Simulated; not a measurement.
**Ti2Pd: the spin part of the Knight shift**

Aim: the contact shift that conduction electrons give to the nuclei of Ti2Pd, and how far it is converged.

Calculated with an electronic-structure code; DFT, PBE, plane-wave PAW, default files (PAW set soft_2), collinear spin, scalar-relativistic.

## Step 1: Set-up

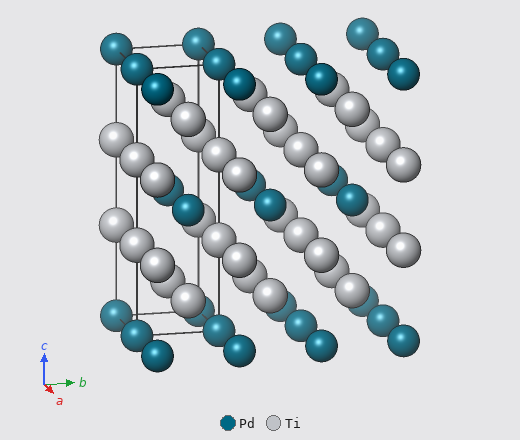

Start, viewed slightly off an axis; palladium blue, titanium light grey. 2×3×1 cells are drawn. This picture shows the conventional cell, with its axes. Some periodic images of atoms are drawn too.

The cell is an entry of the Crystallography Open Database; it need not be the form that is stable at ambient conditions.

## Step 2: Applying a field to the spins

A field acting on the spins alone polarises the electrons at the Fermi level, and through exchange the cores. The spin density that this leaves at a nucleus gives the contact field (2μ₀/3) μB ρ_s, and its ratio to B is the isotropic contact shift K; the spin-dipolar anisotropy is not included. The field, 300 T, is far above laboratory fields so that the moment stands clear of numerical noise; it splits the spins by 35 meV, against a smearing of 100 meV. The net moment comes from states near the Fermi level, so the mesh must be dense.

Input file input.yaml:

```yaml
crystal:
  lattice:
    - [-1.545, 1.545, 5.027]
    - [1.545, -1.545, 5.027]
    - [1.545, 1.545, -5.027]
  atoms:
    - { symbol: Pd, position: [0.0, 0.0, 0.0] }
    - { symbol: Ti, position: [0.66, 0.66, 0.0] }
    - { symbol: Ti, position: [0.34, 0.34, 0.0] }
kpoints:
  mp_grid: { grid: [20, 20, 20] }
scf:
  lower_state_search: "off"
  occupations: { method: fermi_dirac, width: 0.1 }
  convergence: { dr2_threshold: 1.0e-10 }
hamiltonian:
  xc: pbe
output:
  efg:
    contact_densities: true
    quadrupole_moments_barn: { Pd: 0.66, Ti: 0.302 }
  forces: false
  dos: { de: 0.02 }
  write_density: true
  write_potential: true
  elf: true
  volumetric_format: npy
magnetization:
  spin_polarized: true
  magnetic_field: 300
```

On the command line:

```
dft run input.yaml --threads 4 --pin off --max-ram 8192MiB --backend cpu --events-out ev --progress --plain --runs-dir out
```

Numbers of over 12 decimals in the logs are rounded to 6 here.

Log:

```text
[a pick of lines, long numbers rounded; other set-up, energy and force rows are left out]
Functional definition: PBE
Basis set: ecut = 420 eV, 957 PW (Γ), FFT grids on a1−a2, a2, a1+a3
Symmetry: 16 space group operations
k-points: 641 of 8000
SCF iter   1: F=—  HF=-12004.710264 eV  |F-HF|=—  |Δ(HF+E_count)|=         —  Δρ=3.26e-1 (↑3.26e-1 ↓3.25e-1)  dr2=4.56e2  dr2_m=3.54e-4  M=0.043 μB ∫|m|=0.043 μB  β_m=1.00  ethr=3.10e-3  ⟨swp⟩=3.9  Hψ=118726  notcnv=0
preconditioner: auto → Kerker (q_TF=auto, 2.668 Å⁻¹)  [metal: Δε(μ)=0.003 eV  Ē_g=4.195 eV  σ=0.100 eV  W_gap=0.01  n_scr=12 (ndim 8)  ℏωp=22.7 eV  f_vac=0.000  D(μ)=2.47/eV (n_scr^D=24)]
SCF iter   2: F=—  HF=-11976.779646 eV  |F-HF|=—  |Δ(HF+E_count)|=    2.79e1  Δρ=9.09e-2 (↑9.09e-2 ↓9.05e-2)  dr2=1.52e1  dr2_m=5.57e-5  M=0.046 μB ∫|m|=0.046 μB  β_m=0.30  ethr=3.10e-3  ⟨swp⟩=4.1  Hψ=110154  notcnv=0
SCF iter   3: F=—  HF=-11974.568106 eV  |F-HF|=—  |Δ(HF+E_count)|=    2.21e0  Δρ=4.90e-2 (↑4.90e-2 ↓4.87e-2)  dr2=4.61e0  dr2_m=2.64e-5  M=0.043 μB ∫|m|=0.043 μB  β_m=0.30  ethr=3.10e-3  ⟨swp⟩=2.4  Hψ=78773  notcnv=0  defer=76
SCF iter   4: F=—  HF=-11974.273295 eV  |F-HF|=—  |Δ(HF+E_count)|=   2.95e-1  Δρ=4.70e-2 (↑4.67e-2 ↓4.70e-2)  dr2=7.61e0  dr2_m=1.77e-4  M=0.062 μB ∫|m|=0.063 μB  β_m=1.00  ethr=3.10e-3  ⟨swp⟩=3.1  Hψ=87856  notcnv=0
SCF iter   5: F=—  HF=-11969.201433 eV  |F-HF|=—  |Δ(HF+E_count)|=    5.07e0  Δρ=1.13e-1 (↑1.13e-1 ↓8.25e-2)  dr2=8.63e-1  dr2_m=4.12e0  M=5.627 μB ∫|m|=5.627 μB  ethr=3.10e-3  ⟨swp⟩=2.1  Hψ=65960  notcnv=0
SCF iter   6: F=—  HF=-11972.345100 eV  |F-HF|=—  |Δ(HF+E_count)|=         —  Δρ=5.52e-2 (↑3.77e-2 ↓5.52e-2)  dr2=2.33e-1  dr2_m=9.14e-1  M=2.902 μB ∫|m|=2.918 μB  β_m=0.30  ethr=2.05e-3  ⟨swp⟩=1.8  Hψ=52193  notcnv=0  defer=478
SCF iter   7: F=—  HF=-11972.554131 eV  |F-HF|=—  |Δ(HF+E_count)|=   2.09e-1  Δρ=4.87e-2 (↑4.22e-2 ↓4.87e-2)  dr2=3.71e-2  dr2_m=9.01e-1  M=2.177 μB ∫|m|=2.203 μB  β_m=0.30  ethr=5.56e-4  ⟨swp⟩=2.3  Hψ=54054  notcnv=0  defer=477
SCF iter   8: F=—  HF=-11972.803676 eV  |F-HF|=—  |Δ(HF+E_count)|=   2.50e-1  Δρ=4.32e-2 (↑4.32e-2 ↓4.31e-2)  dr2=2.65e-2  dr2_m=8.16e-1  M=1.559 μB ∫|m|=1.594 μB  β_m=0.30  ethr=8.82e-5  ⟨swp⟩=2.9  Hψ=67946  notcnv=0  defer=476
SCF iter   9: F=—  HF=-11973.029536 eV  |F-HF|=—  |Δ(HF+E_count)|=   2.26e-1  Δρ=3.77e-2 (↑3.77e-2 ↓3.75e-2)  dr2=3.17e-2  dr2_m=6.19e-1  M=1.149 μB ∫|m|=1.187 μB  β_m=0.30  ethr=6.31e-5  ⟨swp⟩=2.0  Hψ=40952  notcnv=0  defer=466
SCF iter  10: F=—  HF=-11973.197215 eV  |F-HF|=—  |Δ(HF+E_count)|=   1.68e-1  Δρ=3.17e-2 (↑3.03e-2 ↓3.17e-2)  dr2=1.58e-2  dr2_m=4.21e-1  M=0.885 μB ∫|m|=0.922 μB  β_m=0.30  ethr=6.31e-5  ⟨swp⟩=2.0  Hψ=53220  notcnv=0  defer=61
[...]
SCF iter  15: F=—  HF=-11973.528566 eV  |F-HF|=—  |Δ(HF+E_count)|=   5.63e-2  Δρ=1.89e-3 (↑1.89e-3 ↓1.76e-3)  dr2=2.52e-4  dr2_m=1.41e-3  M=0.102 μB ∫|m|=0.106 μB  β_m=0.78  ethr=2.27e-7  ⟨swp⟩=3.0  Hψ=79725  notcnv=0
SCF iter  16: F=—  HF=-11973.530200 eV  |F-HF|=—  |Δ(HF+E_count)|=   1.63e-3  Δρ=6.65e-4 (↑4.30e-4 ↓6.65e-4)  dr2=5.03e-4  dr2_m=6.16e-5  M=0.061 μB ∫|m|=0.061 μB  β_m=0.77  ethr=2.27e-7  ⟨swp⟩=2.1  Hψ=71506  notcnv=0
SCF iter  17: F=—  HF=-11973.530142 eV  |F-HF|=—  |Δ(HF+E_count)|=         —  Δρ=6.46e-4 (↑6.35e-4 ↓6.46e-4)  dr2=5.74e-5  dr2_m=1.70e-4  M=0.037 μB ∫|m|=0.037 μB  β_m=0.77  ethr=2.27e-7  ⟨swp⟩=5.2  Hψ=105533  notcnv=0
SCF iter  18: F=—  HF=-11973.530242 eV  |F-HF|=—  |Δ(HF+E_count)|=   1.01e-4  Δρ=3.45e-4 (↑3.45e-4 ↓3.23e-4)  dr2=8.25e-5  dr2_m=3.66e-5  M=0.045 μB ∫|m|=0.045 μB  β_m=0.88  ethr=1.37e-7  ⟨swp⟩=2.0  Hψ=68773  notcnv=0
SCF iter  19: F=—  HF=-11973.530278 eV  |F-HF|=—  |Δ(HF+E_count)|=   3.58e-5  Δρ=2.72e-4 (↑2.38e-4 ↓2.72e-4)  dr2=1.31e-4  dr2_m=6.68e-6  M=0.049 μB ∫|m|=0.049 μB  β_m=0.80  ethr=1.37e-7  ⟨swp⟩=2.0  Hψ=60097  notcnv=0
SCF iter  20: F=—  HF=-11973.530266 eV  |F-HF|=—  |Δ(HF+E_count)|=   1.23e-5  Δρ=2.20e-5 (↑2.20e-5 ↓1.98e-5)  dr2=3.29e-8  dr2_m=1.86e-7  M=0.052 μB ∫|m|=0.052 μB  β_m=0.90  ethr=1.37e-7  ⟨swp⟩=2.0  Hψ=47245  notcnv=0
SCF iter  21: F=—  HF=-11973.530266 eV  |F-HF|=—  |Δ(HF+E_count)|=   7.99e-9  Δρ=5.38e-6 (↑5.38e-6 ↓4.76e-6)  dr2=2.32e-8  dr2_m=4.45e-9  M=0.052 μB ∫|m|=0.052 μB  β_m=0.81  ethr=7.82e-11  ⟨swp⟩=2.2  Hψ=65959  notcnv=0
SCF iter  22: F=—  HF=-11973.530266 eV  |F-HF|=—  |Δ(HF+E_count)|=   3.74e-9  Δρ=1.24e-6 (↑1.06e-6 ↓1.24e-6)  dr2=1.00e-10  dr2_m=5.48e-10  M=0.052 μB ∫|m|=0.052 μB  β_m=0.90  ethr=1.00e-12  ⟨swp⟩=2.0  Hψ=121877  notcnv=0
SCF iter  23: F=-11973.530266 eV  HF=-11973.530266 eV  |F-HF|=9.82e-11  |Δ(HF+E_count)|=   1.91e-9  Δρ=3.97e-7 (↑3.97e-7 ↓3.43e-7)  dr2=3.32e-11  dr2_m=5.57e-11  M=0.052 μB ∫|m|=0.052 μB  β_m=0.95  ethr=1.00e-12  ⟨swp⟩=3.0  Hψ=79677  notcnv=0
SCF iter  24: F=-11973.530266 eV  HF=-11973.530266 eV  |F-HF|=0.00e0  |Δ(HF+E_count)|=  2.07e-10  Δρ=4.80e-8 (↑2.81e-8 ↓4.80e-8)  dr2=5.68e-13  dr2_m=5.57e-13  M=0.052 μB ∫|m|=0.052 μB  ethr=1.00e-12  ⟨swp⟩=1.0  Hψ=91283  notcnv=0
SCF converged after 24 iterations
Magnetization: 0.0524 μB (21.0262 up, 20.9738 down)
Absolute magnetization: 0.0524 μB (∫|ρ↑−ρ↓|, with the PAW one-centre terms)
Per-site moments (μB) at R_I (Å): [(0.0083477, 1.119219), (0.014902, 1.119219), (0.014902, 1.119219)]
Free energy (F): -11973.530266 eV
Fermi energy:    16.200567 eV
--- PAW observables at the nuclei: V_zz in 10²¹ V/m², potentials from the cell's mean, atoms counted from 1 ---
  atom   1  Pd V_zz =    -5.608704   η = 0.0000   by run symmetry: allowed   C_q = -89.5078 MHz
            electrostatic potential = -7250.102373 V   contact ρ = 865695.955087 e/Å³   contact ρ_s (e/Å³): all electrons +0.070013, valence +0.085518
  atom   2  Ti V_zz =    +1.464849   η = 0.0000   by run symmetry: allowed   C_q = +10.6968 MHz
            electrostatic potential = -2534.268749 V   contact ρ = 56790.280032 e/Å³   contact ρ_s (e/Å³): all electrons +0.017688, valence +0.043579
  atom   3  Ti V_zz =    +1.464849   η = 0.0000   by run symmetry: allowed   C_q = +10.6968 MHz
            electrostatic potential = -2534.268749 V   contact ρ = 56790.280032 e/Å³   contact ρ_s (e/Å³): all electrons +0.017688, valence +0.043579
--- Band table (eV; the first three rows and the last of 1282) ---
  k-point 0 ↑: bands = ["-69.1011", "-40.7930", "-40.6833", "-34.8106", "-34.7949", "-34.7949", "-17.2090", "-16.9726", "-16.9726", "-16.8430", "-16.7902", "-16.7902", "9.1579", "11.2267", "11.3738", "12.9315", "12.9315", "13.3060", "13.5962", "14.7375", "17.0307", "17.2663", "17.3880", "17.3880", "18.0004", "18.0004", "18.2056", "18.6312"]
  k-point 1 ↑: bands = ["-69.1009", "-40.7909", "-40.6835", "-34.8105", "-34.7963", "-34.7961", "-17.2070", "-16.9804", "-16.9783", "-16.8365", "-16.7983", "-16.7934", "9.2548", "11.2658", "11.4196", "12.8401", "12.8813", "13.2575", "13.7451", "14.7995", "16.8782", "17.2602", "17.2791", "17.3843", "17.6932", "18.0226", "18.2842", "18.9398"]
  k-point 2 ↑: bands = ["-69.1004", "-40.7846", "-40.6842", "-34.8102", "-34.8002", "-34.7998", "-17.2017", "-16.9983", "-16.9947", "-16.8223", "-16.8213", "-16.8027", "9.5388", "11.3829", "11.5513", "12.6657", "12.7536", "13.1150", "14.0763", "14.9539", "16.4808", "17.0763", "17.2407", "17.3859", "17.5158", "18.0863", "18.1490", "18.9336"]
  k-point 640 ↓: bands = ["-69.0603", "-40.7406", "-40.6391", "-34.7666", "-34.7554", "-34.7554", "-17.0809", "-16.9278", "-16.9278", "-16.8726", "-16.7405", "-16.7405", "10.2348", "11.1511", "11.5069", "11.6168", "12.9316", "12.9316", "13.3668", "15.4927", "16.6005", "16.6480", "16.8055", "16.8055", "17.9769", "18.7966", "19.2263", "19.2647"]
```

Elapsed: 2.1 min, on 4 threads of Intel Xeon at 2.50GHz (Skylake/Cascade Lake), shared host; peak memory 1.4 GiB.

The moment is 0.0524 μB a cell, a spin susceptibility of 32.5 × 10⁻⁶ emu per mole of atoms. With 7.769 T for 1 e/Å³:

| site | nucleus | contact shift (ppm) | from valence states | rest (mostly cores) |
| --- | --- | --- | --- | --- |
| Pd | 105Pd | 1810 | 2210 | -402 |
| Ti | 47Ti | 458 | 1130 | -671 |

The split depends on the files: semicore shells that they treat as valence count in the first part.

## Step 3: Is the response linear?

The shift is a ratio that holds only while the moment grows in step with the field, so the field is doubled.

input.yaml: that of step 2 with these lines changed.

```diff
@@ -22,9 +22,4 @@
   forces: false
-  dos: { de: 0.02 }
-  write_density: true
-  write_potential: true
-  elf: true
-  volumetric_format: npy
 magnetization:
   spin_polarized: true
-  magnetic_field: 300
+  magnetic_field: 600
```

Log:

```text
[a pick of lines, long numbers rounded; other set-up, energy and force rows are left out]
[...]
Basis set: ecut = 420 eV, 957 PW (Γ), FFT grids on a1+a3, a2+a3, a3
[... 1 set-up line as in the run before ...]
k-points: 641 of 8000
[...]
SCF converged after 22 iterations
Magnetization: 0.1050 μB (21.0525 up, 20.9475 down)
Absolute magnetization: 0.1051 μB (∫|ρ↑−ρ↓|, with the PAW one-centre terms)
Per-site moments (μB) at R_I (Å): [(0.016732, 1.119219), (0.029873, 1.119219), (0.029873, 1.119219)]
Free energy (F): -11973.531631 eV
Fermi energy:    16.200517 eV
[...]
atom   1  Pd V_zz =    -5.615471   η = 0.0000   by run symmetry: allowed   C_q = -89.6158 MHz
[...]
atom   2  Ti V_zz =    +1.460283   η = 0.0000   by run symmetry: allowed   C_q = +10.6635 MHz
[...]
atom   3  Ti V_zz =    +1.460283   η = 0.0000   by run symmetry: allowed   C_q = +10.6635 MHz
[...]
```

It took 88 s on 4 threads; peak memory 1.4 GiB.

The moment goes from 0.0524 to 0.105 μB, a factor of 2.00, and the shift of Pd from 1810 to 1820 ppm. The response is linear on all sites, to 3 % of the larger of shift and valence part or 3 ppm; the largest move is +5 ppm, on Pd.

## Step 4: Other settings

Each row names what differs in the settings from the first run, the PAW files staying the same unless named (PBE, default files (PAW set soft_2), mesh 20×20×20, fermi dirac smearing of 0.1 eV, cutoff 420 eV, 300 T). Shifts in ppm; times on 4 threads of Intel Xeon at 2.50GHz (Skylake/Cascade Lake), shared host.

| run | time | χ_s (10⁻⁶ emu/mol) | Pd | Ti |
| --- | --- | --- | --- | --- |
| first run | 2.1 min | 32.5 | 1810 | 458 |
| gaussian 0.1 eV | 93 s | 29.1 | 1630 | 458 |
| mesh 10×10×10 | 19 s | 32.5 | 1920 | 456 |
| mesh 19×19×19, volume × 1.040 | 93 s | 35.3 | 1680 | 419 |

## Step 5: Summary of results

* 105Pd contact shift: 1810 ppm
* 47Ti contact shift: 458 ppm
* spin susceptibility: 32.5 × 10⁻⁶ emu per mole of atoms

**Reading.** The spin part of the Knight shift is 1810 ppm on Pd and 458 ppm on Ti in the first run. For its size, with shifts under 60 ppm counted as 60, Pd moves most with the settings. Another form of smearing at the same width (gaussian) changes the shift of Pd by -10 %; it is narrower in effect than Fermi-Dirac smearing, so mesh noise enters. No row of the table has a finer mesh on this cell, so the value may still hold a sampling error; the coarser mesh 10×10×10 differs by +6 % on Pd. Over the rows of this table on the first cell the shift spans 1630 to 1920 ppm on Pd and 456 to 458 ppm on Ti. On Ti the cores give a negative part that offsets part of the valence part, as is usual where d states carry the induced moment. 1 further run of this session (failed, refused or on trial settings) is not shown. The orbital shift is left out; on d- and f-block metals such as Pd and Ti it can be large.

[Logs are printed without paths, hosts, clocks, repeated set-up lines and the standing remarks that a program may print on its own settings, such as how far it seeks lower states.]

[Hosts, paths, dates, database ids (printed as entryN), source tags and the programs' standing remarks are cut or masked in the printed files.]
